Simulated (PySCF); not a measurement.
# ZrCl4: electronic structure in real space

Aim: take ZrCl4 and analyse its density (charges, bond critical points, surface potential), see where an electron leaves and enters and measure its response to a uniform field.

Method: levels as typed in each script, gas phase, geometry from GFN2-xTB; program: PySCF 2.14.0.

## 1. Starting geometry

SMILES `Cl[Zr](Cl)(Cl)Cl`, 5 atoms, charge 0, spin multiplicity 1.

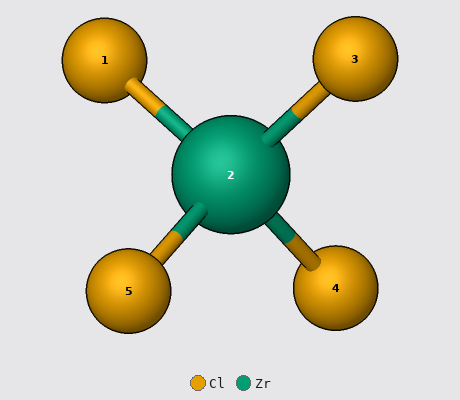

The structure; chlorine amber, zirconium teal; atoms are numbered from 1 in the order of the file.

Coordinates:

```
Cl   -1.2732    1.2996   -1.3254
Zr   -0.0008    0.0001   -0.0004
Cl    1.2741    1.2993    1.3262
Cl    1.3275   -1.2994   -1.2725
Cl   -1.3265   -1.2998    1.2725
```

## 2. Density, bond paths and surface potential (B3LYP/def2-svpd)

Contents of input.py:

```python
import numpy as np
from pyscf import gto, scf, dft
from pyscf.scf import atom_ks, atom_hf
from scipy.linalg import block_diag

def solve(mol, dm0=None, hcore=None):
    mf = (dft.UKS if mol.spin else dft.RKS)(mol, xc='b3lyp')
    mf.grids.level = 3
    mf = mf.density_fit(auxbasis='def2-universal-jkfit')
    mf.conv_tol, mf.max_cycle = 1e-8, 80
    if hcore is not None:
        mf.get_hcore = lambda *args: hcore
    mf.kernel(dm0)
    if not mf.converged:
        mf = mf.newton().run(mf.mo_coeff, mf.mo_occ, max_cycle=30)
    assert mf.converged, 'SCF not converged'
    return mf

mol = gto.M(atom='''
Cl    -1.27325     1.29961    -1.32538
Zr    -0.00076     0.00012    -0.00036
Cl     1.27407     1.29930     1.32618
Cl     1.32746    -1.29937    -1.27249
Cl    -1.32649    -1.29981     1.27254
''', basis='def2-svpd', ecp={'Zr': 'def2-svpd'}, charge=0, spin=0, verbose=4)
mf = solve(mol)
mf.analyze()
# spherically averaged free atoms, for the promolecule
atom_ks.AtomSphAverageRKS.init_guess_by_vsap = lambda self, mol=None: self.init_guess_by_minao(mol)  # core potentials
atm = atom_ks.get_atm_nrks(mol, xc='b3lyp')
pro = block_diag(*[(atm[a[0]][2] * atm[a[0]][3]) @ atm[a[0]][2].T for a in mol._atom])
np.savez('result.npz', e=mf.e_tot, c=mf.mo_coeff, occ=mf.mo_occ, eps=mf.mo_energy, pro=pro, dip=mf.dip_moment(verbose=0), s2=mf.spin_square()[0])
```

Launch:

```bash
> OMP_NUM_THREADS=1 python input.py
```

The program printed:

```text
[ENV] PYSCF_TMPDIR <dir>
[ENV] PYSCF_MAX_MEMORY 2200
[INPUT] verbose = 4
[INPUT] num. atoms = 5
[INPUT] num. electrons = 80
[INPUT] charge = 0
[INPUT] spin (= nelec alpha-beta = 2S) = 0
[INPUT] symmetry False subgroup None
[INPUT] Mole.unit = angstrom
[INPUT] Symbol           X                Y                Z      unit          X                Y                Z       unit  Magmom
[INPUT]  1 Cl    -1.273250000000   1.299610000000  -1.325380000000 AA   -2.406093788102   2.455906968746  -2.504605210976 Bohr   0.0
[INPUT]  2 Zr    -0.000760000000   0.000120000000  -0.000360000000 AA   -0.001436191855   0.000226767135  -0.000680301405 Bohr   0.0
[INPUT]  3 Cl     1.274070000000   1.299300000000   1.326180000000 AA    2.407643363525   2.455321153647   2.506116991876 Bohr   0.0
[INPUT]  4 Cl     1.327460000000  -1.299370000000  -1.272490000000 AA    2.508535841315  -2.455453434476  -2.404657596248 Bohr   0.0
[INPUT]  5 Cl    -1.326490000000  -1.299810000000   1.272540000000 AA   -2.506702806974  -2.456284913971   2.404752082554 Bohr   0.0

nuclear repulsion = 441.378160093316
number of shells = 56
number of NR pGTOs = 240
number of NR cGTOs = 142
basis = def2-svpd
ecp = {'Zr': 'def2-svpd'}

******** <class 'pyscf.df.df_jk.DFRKS'> ********
method = DFRKS
initial guess = minao
damping factor = 0
level_shift factor = 0
DIIS = <class 'pyscf.scf.diis.CDIIS'>
diis_start_cycle = 1
diis_space = 8
diis_damp = 0
SCF conv_tol = 1e-08
SCF conv_tol_grad = None
SCF max_cycles = 80
direct_scf = False
XC library pyscf.dft.libxc version 7.0.0
    S. Lehtola, C. Steigemann, M. J.T. Oliveira, and M. A.L. Marques.,  SoftwareX 7, 1–5 (2018)
XC functionals = b3lyp
    P. J. Stephens, F. J. Devlin, C. F. Chabalowski, and M. J. Frisch.,  J. Phys. Chem. 98, 11623 (1994)
radial grids:
    Treutler-Ahlrichs [JCP 102, 346 (1995); DOI:10.1063/1.469408] (M4) radial grids

becke partition: Becke, JCP 88, 2547 (1988); DOI:10.1063/1.454033
pruning grids: <function nwchem_prune at 0x7e27f606b600>
grids dens level: 3
symmetrized grids: False
atomic radii adjust function: <function treutler_atomic_radii_adjust at 0x7e27f606bba0>
small_rho_cutoff = 0
Set gradient conv threshold to 0.0001
Initial guess from minao.
tot grids = 97912
******** <class 'pyscf.df.df.DF'> ********
auxbasis = def2-universal-jkfit
init E= -1881.88398399368
  HOMO = -0.540626378296019  LUMO = -0.416169987150881  gap/eV = 3.38663
cycle= 1 E= -1886.81540854686  delta_E= -4.93  |g|= 1.84  |ddm|= 4.94
  HOMO = -0.247744307877471  LUMO = 0.0107700456927833  gap/eV = 7.03453
cycle= 2 E= -1885.9519699093  delta_E= 0.863  |g|=  2.3  |ddm|= 4.69
  HOMO = -0.344518871118875  LUMO = -0.0826167833675452  gap/eV = 7.12672
cycle= 3 E= -1887.67278670954  delta_E= -1.72  |g|= 0.194  |ddm|= 2.85
  HOMO = -0.350741806991112  LUMO = -0.102370634743737  gap/eV = 6.75852
cycle= 4 E= -1887.68179480762  delta_E= -0.00901  |g|= 0.061  |ddm|= 0.46
  HOMO = -0.351009041520415  LUMO = -0.0948548269263595  gap/eV = 6.97031
cycle= 5 E= -1887.68276697467  delta_E= -0.000972  |g|= 0.0105  |ddm|= 0.108
  HOMO = -0.349868147998859  LUMO = -0.0943493752979013  gap/eV = 6.95302
cycle= 6 E= -1887.68279333579  delta_E= -2.64e-05  |g|= 0.00223  |ddm|= 0.0132
  HOMO = -0.350004004203703  LUMO = -0.0946039150715285  gap/eV = 6.94979
cycle= 7 E= -1887.68279477372  delta_E= -1.44e-06  |g|= 0.000281  |ddm|= 0.00291
  HOMO = -0.35001578353406  LUMO = -0.0946339544996887  gap/eV = 6.94929
cycle= 8 E= -1887.68279479722  delta_E= -2.35e-08  |g|= 6.26e-05  |ddm|= 0.000432
  HOMO = -0.350011980748528  LUMO = -0.0946316889710155  gap/eV = 6.94925
cycle= 9 E= -1887.68279479825  delta_E= -1.03e-09  |g|= 2.27e-05  |ddm|= 7.97e-05
  HOMO = -0.35001260226822  LUMO = -0.0946240209435261  gap/eV = 6.94948
Extra cycle  E= -1887.68279479766  delta_E= 5.94e-10  |g|= 5.05e-05  |ddm|= 8.14e-05
converged SCF energy = -1887.68279479766
**** SCF Summaries ****
Total Energy =                       -1887.682794797658971
Nuclear Repulsion Energy =             441.378160093316069
One-electron Energy =                -3499.598803114030488
Two-electron Energy =                 1170.537848223055335
Two-electron Coulomb Energy =         1289.629494709124629
DFT Exchange-Correlation Energy =     -119.091646486069351
HOMO-LUMO gap [eV] =                     6.949477271526415
**** MO energy ****
MO #1   energy= -101.532897629877  occ= 2
MO #2   energy= -101.532779680732  occ= 2
MO #3   energy= -101.532677484771  occ= 2
MO #4   energy= -101.532629464278  occ= 2
MO #5   energy= -9.4864454916504   occ= 2
MO #6   energy= -9.48630732459956  occ= 2
MO #7   energy= -9.48618769057297  occ= 2
MO #8   energy= -9.48613172710677  occ= 2
MO #9   energy= -7.2501582697986   occ= 2
MO #10  energy= -7.25002411759584  occ= 2
MO #11  energy= -7.24990787033336  occ= 2
MO #12  energy= -7.24985367772904  occ= 2
MO #13  energy= -7.24811451021481  occ= 2
MO #14  energy= -7.24811316340075  occ= 2
MO #15  energy= -7.24797790135804  occ= 2
MO #16  energy= -7.24797190236543  occ= 2
MO #17  energy= -7.24785980395131  occ= 2
MO #18  energy= -7.24785111939891  occ= 2
MO #19  energy= -7.24779680852731  occ= 2
MO #20  energy= -7.24779278582735  occ= 2
MO #21  energy= -2.19776770658074  occ= 2
MO #22  energy= -1.33635362257329  occ= 2
MO #23  energy= -1.33628972573373  occ= 2
MO #24  energy= -1.33623534129281  occ= 2
MO #25  energy= -0.841777137042348 occ= 2
MO #26  energy= -0.828876654323396 occ= 2
MO #27  energy= -0.828722289386361 occ= 2
MO #28  energy= -0.828638178890229 occ= 2
MO #29  energy= -0.410920494961427 occ= 2
MO #30  energy= -0.40794091664537  occ= 2
MO #31  energy= -0.407792483188781 occ= 2
MO #32  energy= -0.40774771157451  occ= 2
MO #33  energy= -0.394318237186703 occ= 2
MO #34  energy= -0.39426846356662  occ= 2
MO #35  energy= -0.370305983754189 occ= 2
MO #36  energy= -0.370279929460916 occ= 2
MO #37  energy= -0.370214223611811 occ= 2
MO #38  energy= -0.350164457238203 occ= 2
MO #39  energy= -0.350116031629168 occ= 2
MO #40  energy= -0.35001260226822  occ= 2
MO #41  energy= -0.0946240209435261 occ= 0
MO #42  energy= -0.094589953229995 occ= 0
MO #43  energy= -0.0616844226411395 occ= 0
MO #44  energy= -0.06161480947263  occ= 0
MO #45  energy= -0.0615536906602029 occ= 0
MO #46  energy= -0.0248448737141445 occ= 0
MO #47  energy= 0.0192590515297523 occ= 0
MO #48  energy= 0.0192743638717325 occ= 0
MO #49  energy= 0.0192775891868665 occ= 0
MO #50  energy= 0.0757373280717953 occ= 0
MO #51  energy= 0.0757448545222965 occ= 0
MO #52  energy= 0.0757518253186301 occ= 0
MO #53  energy= 0.0765695501479803 occ= 0
MO #54  energy= 0.0765856080385028 occ= 0
MO #55  energy= 0.076640063196254  occ= 0
MO #56  energy= 0.116129899079197  occ= 0
MO #57  energy= 0.116137658721421  occ= 0
MO #58  energy= 0.116158165800393  occ= 0
MO #59  energy= 0.125099605155669  occ= 0
MO #60  energy= 0.125116976283165  occ= 0
MO #61  energy= 0.125151321004013  occ= 0
MO #62  energy= 0.126476494407012  occ= 0
MO #63  energy= 0.168368281937185  occ= 0
MO #64  energy= 0.168430404514779  occ= 0
MO #65  energy= 0.168565687154413  occ= 0
...
pop of  2 Cl 1s           1.99999
pop of  2 Cl 2s           1.99981
pop of  2 Cl 3s           1.92511
pop of  2 Cl 4s           0.01010
pop of  2 Cl 5s           0.00261
pop of  2 Cl 2px          1.99992
pop of  2 Cl 2py          1.99992
pop of  2 Cl 2pz          1.99992
pop of  2 Cl 3px          1.86398
pop of  2 Cl 3py          1.86137
pop of  2 Cl 3pz          1.81597
pop of  2 Cl 4px          0.00536
pop of  2 Cl 4py          0.00544
pop of  2 Cl 4pz          0.00588
pop of  2 Cl 5px          0.00408
pop of  2 Cl 5py          0.00423
pop of  2 Cl 5pz          0.00339
pop of  2 Cl 3dxy         0.00531
pop of  2 Cl 3dyz         0.00835
pop of  2 Cl 3dz^2        0.00499
pop of  2 Cl 3dxz         0.00818
pop of  2 Cl 3dx2-y2      0.00737
pop of  2 Cl 4dxy         0.00297
pop of  2 Cl 4dyz         0.00656
pop of  2 Cl 4dz^2        0.00421
pop of  2 Cl 4dxz         0.00642
pop of  2 Cl 4dx2-y2      0.00871
pop of  3 Cl 1s           1.99999
pop of  3 Cl 2s           1.99981
pop of  3 Cl 3s           1.92357
pop of  3 Cl 4s           0.01026
pop of  3 Cl 5s           0.00261
pop of  3 Cl 2px          1.99992
pop of  3 Cl 2py          1.99992
pop of  3 Cl 2pz          1.99992
pop of  3 Cl 3px          1.85847
pop of  3 Cl 3py          1.86198
pop of  3 Cl 3pz          1.82256
pop of  3 Cl 4px          0.00547
pop of  3 Cl 4py          0.00538
pop of  3 Cl 4pz          0.00580
pop of  3 Cl 5px          0.00448
pop of  3 Cl 5py          0.00430
pop of  3 Cl 5pz          0.00320
pop of  3 Cl 3dxy         0.00573
pop of  3 Cl 3dyz         0.00815
pop of  3 Cl 3dz^2        0.00464
pop of  3 Cl 3dxz         0.00836
pop of  3 Cl 3dx2-y2      0.00763
pop of  3 Cl 4dxy         0.00317
pop of  3 Cl 4dyz         0.00644
pop of  3 Cl 4dz^2        0.00377
pop of  3 Cl 4dxz         0.00663
pop of  3 Cl 4dx2-y2      0.00892
pop of  4 Cl 1s           1.99999
pop of  4 Cl 2s           1.99981
pop of  4 Cl 3s           1.92353
pop of  4 Cl 4s           0.01028
pop of  4 Cl 5s           0.00261
pop of  4 Cl 2px          1.99992
pop of  4 Cl 2py          1.99992
pop of  4 Cl 2pz          1.99992
pop of  4 Cl 3px          1.85873
pop of  4 Cl 3py          1.86172
pop of  4 Cl 3pz          1.82219
pop of  4 Cl 4px          0.00546
pop of  4 Cl 4py          0.00538
pop of  4 Cl 4pz          0.00581
pop of  4 Cl 5px          0.00447
pop of  4 Cl 5py          0.00431
pop of  4 Cl 5pz          0.00321
pop of  4 Cl 3dxy         0.00572
pop of  4 Cl 3dyz         0.00817
pop of  4 Cl 3dz^2        0.00466
pop of  4 Cl 3dxz         0.00835
pop of  4 Cl 3dx2-y2      0.00763
pop of  4 Cl 4dxy         0.00317
pop of  4 Cl 4dyz         0.00645
pop of  4 Cl 4dz^2        0.00379
pop of  4 Cl 4dxz         0.00662
pop of  4 Cl 4dx2-y2      0.00892
 ** Mulliken atomic charges  **
charge of    0Cl =     -0.56925
charge of    1Zr =      2.28116
charge of    2Cl =     -0.57014
charge of    3Cl =     -0.57106
charge of    4Cl =     -0.57072
Dipole moment(X, Y, Z, Debye): -0.01305,  0.00238, -0.00617
Spherically averaged atomic KS for {'Cl', 'Zr'}

******** <class 'pyscf.scf.atom_ks.AtomSphAverageRKS'> ********
method = AtomSphAverageRKS
initial guess = vsap
damping factor = 0
level_shift factor = 0
diis_start_cycle = 1
diis_space = 12
SCF conv_tol = 1e-09
SCF conv_tol_grad = None
SCF max_cycles = 50
direct_scf = True
direct_scf_tol = 1e-13
XC library pyscf.dft.libxc version 7.0.0
    S. Lehtola, C. Steigemann, M. J.T. Oliveira, and M. A.L. Marques.,  SoftwareX 7, 1–5 (2018)
XC functionals = b3lyp
    P. J. Stephens, F. J. Devlin, C. F. Chabalowski, and M. J. Frisch.,  J. Phys. Chem. 98, 11623 (1994)
radial grids:
    Treutler-Ahlrichs [JCP 102, 346 (1995); DOI:10.1063/1.469408] (M4) radial grids

becke partition: Becke, JCP 88, 2547 (1988); DOI:10.1063/1.454033
pruning grids: <function nwchem_prune at 0x7e27f606b600>
grids dens level: 3
symmetrized grids: False
atomic radii adjust function: <function treutler_atomic_radii_adjust at 0x7e27f606bba0>
User specified grid scheme (100, 434)
small_rho_cutoff = 0
Set gradient conv threshold to 3.16228e-05
tot grids = 23744
init E= -18.5594741942627
cycle= 1 E= -18.5920822689196  delta_E= -0.0326  |g|=    0  |ddm|= 0.126
cycle= 2 E= -18.5921007162441  delta_E= -1.84e-05  |g|=    0  |ddm|= 0.00857
cycle= 3 E= -18.5921010745188  delta_E= -3.58e-07  |g|=    0  |ddm|= 0.00307
cycle= 4 E= -18.5921013301693  delta_E= -2.56e-07  |g|=    0  |ddm|= 0.0017
cycle= 5 E= -18.5921013435174  delta_E= -1.33e-08  |g|=    0  |ddm|= 0.000711
cycle= 6 E= -18.592101357657  delta_E= -1.41e-08  |g|=    0  |ddm|= 0.000354
cycle= 7 E= -18.59210135811  delta_E= -4.53e-10  |g|=    0  |ddm|= 3.43e-05
Extra cycle  E= -18.5921013581501  delta_E= -4.01e-11  |g|=    0  |ddm|= 3.86e-05
Atomic HF for atom  Cl  converged. SCF energy = -18.5921013581501

******** <class 'pyscf.scf.atom_ks.AtomSphAverageRKS'> ********
method = AtomSphAverageRKS
initial guess = vsap
damping factor = 0
level_shift factor = 0
diis_start_cycle = 1
diis_space = 12
SCF conv_tol = 1e-09
SCF conv_tol_grad = None
SCF max_cycles = 50
direct_scf = True
direct_scf_tol = 1e-13
XC library pyscf.dft.libxc version 7.0.0
    S. Lehtola, C. Steigemann, M. J.T. Oliveira, and M. A.L. Marques.,  SoftwareX 7, 1–5 (2018)
XC functionals = b3lyp
    P. J. Stephens, F. J. Devlin, C. F. Chabalowski, and M. J. Frisch.,  J. Phys. Chem. 98, 11623 (1994)
radial grids:
    Treutler-Ahlrichs [JCP 102, 346 (1995); DOI:10.1063/1.469408] (M4) radial grids

becke partition: Becke, JCP 88, 2547 (1988); DOI:10.1063/1.454033
pruning grids: <function nwchem_prune at 0x7e27f606b600>
grids dens level: 3
symmetrized grids: False
atomic radii adjust function: <function treutler_atomic_radii_adjust at 0x7e27f606bba0>
User specified grid scheme (100, 434)
small_rho_cutoff = 0
Set gradient conv threshold to 3.16228e-05
tot grids = 23792
init E= 400.534370393933
cycle= 1 E= 394.66370553453  delta_E= -5.87  |g|=    0  |ddm|=  2.9
cycle= 2 E= 394.638383740694  delta_E= -0.0253  |g|=    0  |ddm|= 3.04
cycle= 3 E= 394.566025260409  delta_E= -0.0724  |g|=    0  |ddm|= 1.19
cycle= 4 E= 394.565605394993  delta_E= -0.00042  |g|=    0  |ddm|= 0.331
cycle= 5 E= 394.564867873002  delta_E= -0.000738  |g|=    0  |ddm|= 0.136
cycle= 6 E= 394.564862821982  delta_E= -5.05e-06  |g|=    0  |ddm|= 0.0323
cycle= 7 E= 394.564854047328  delta_E= -8.77e-06  |g|=    0  |ddm|= 0.015
cycle= 8 E= 394.564853994979  delta_E= -5.23e-08  |g|=    0  |ddm|= 0.00318
cycle= 9 E= 394.56485390401  delta_E= -9.1e-08  |g|=    0  |ddm|= 0.00153
cycle= 10 E= 394.56485390348  delta_E= -5.31e-10  |g|=    0  |ddm|= 0.000314
Extra cycle  E= 394.564853903141  delta_E= -3.39e-10  |g|=    0  |ddm|= 0.000248
Atomic HF for atom  Zr  converged. SCF energy = 394.564853903141
```

Wall time 5.9 s (1 thread of AMD EPYC 9R45 (Zen 5), shared host); peak memory 0.57 GiB.

The free atoms at the end serve only for the promolecule density; their printed energies are not used.

## 3. Post-processing

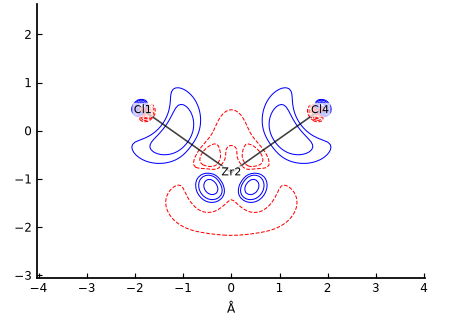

Deformation density (molecule less spherical, spin-averaged free atoms) in the plane of Cl1, Zr2 and Cl4; contours at ±0.05 to ±0.8 e/Å³; solid blue lines: gain, dashed red lines: loss.

*Describe the bonding that the map shows.*

Cl1–Zr2 and Zr2–Cl4: +0.10 e/Å³ at the bond critical point (bond length 2.25 Å). In all, 1.1 electrons are displaced relative to the promolecule. A small or negative value marks a very polar bond or one between electron-rich atoms, whose free-atom densities already overlap strongly.

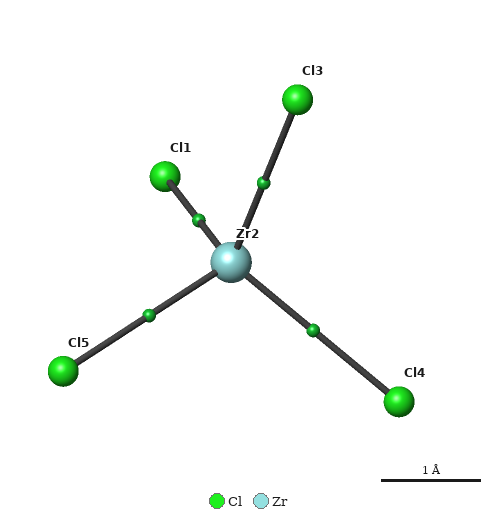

Molecular graph of the electron density (QTAIM): bond paths, bond critical points (green), ring points (magenta, if any); weak paths are dashed.

*How many critical points of each kind are there, and does the count close?*

5 nuclei, 4 bond, 0 ring and 0 cage critical points: 5 − 4 + 0 − 0 = 1, as the Poincaré–Hopf relation requires.

*Give the properties at the bond critical points.*

```
        bond  length (Å)  ρ (a.u.)  ∇²ρ (a.u.)     ε  H (a.u.)
Cl1–Zr2 (×4)       2.250     0.104       +0.28  0.00    −0.030
```

*What kind of interaction is Cl1–Zr2?*

Polar or intermediate (positive Laplacian, negative energy density H): ρ = 0.104, ∇²ρ = +0.28, H = −0.030 a.u.

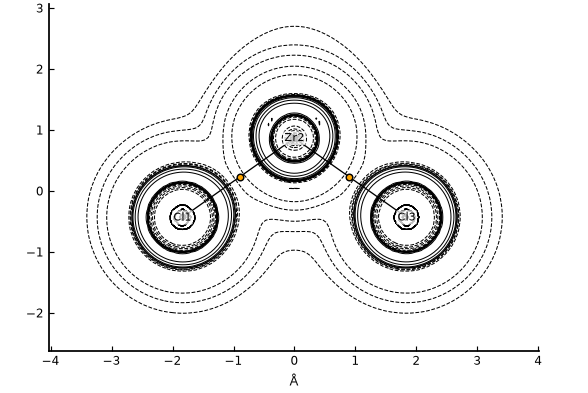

Negative Laplacian of the density (−∇²ρ) in the plane of Cl1, Zr2 and Cl3 (solid lines positive, dashed lines negative, contours at ±0.02 to ±8 a.u.), with bond paths and bond critical points (dots).

*At which bond critical points in this plane is charge locally concentrated, and at which depleted?*

At none is it concentrated. Depleted (∇²ρ > 0): Cl1–Zr2 and Zr2–Cl3 (+0.28 a.u., H = −0.030).

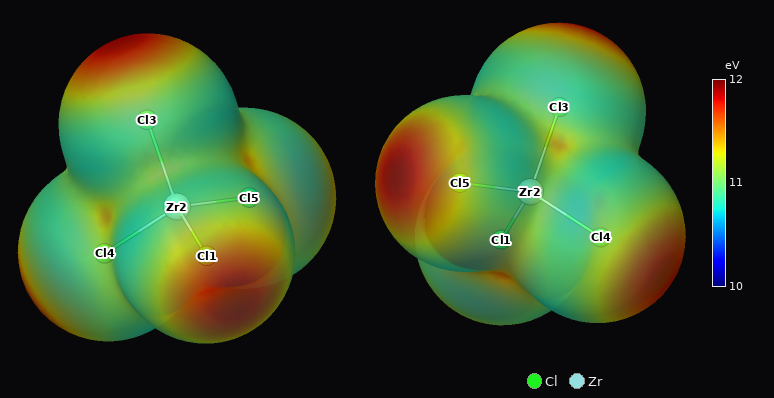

Average local ionisation energy on the surface of electron density 0.001 a.u. (back view left, front view right).

*Locate the minima of the map.*

The lowest local ionisation energy is 10.8 eV, 2.1 Å from Cl4, and at symmetry-equivalent points. For comparison, the highest occupied orbital lies at −9.5 eV.

(Part 1 of 3 ends here.)
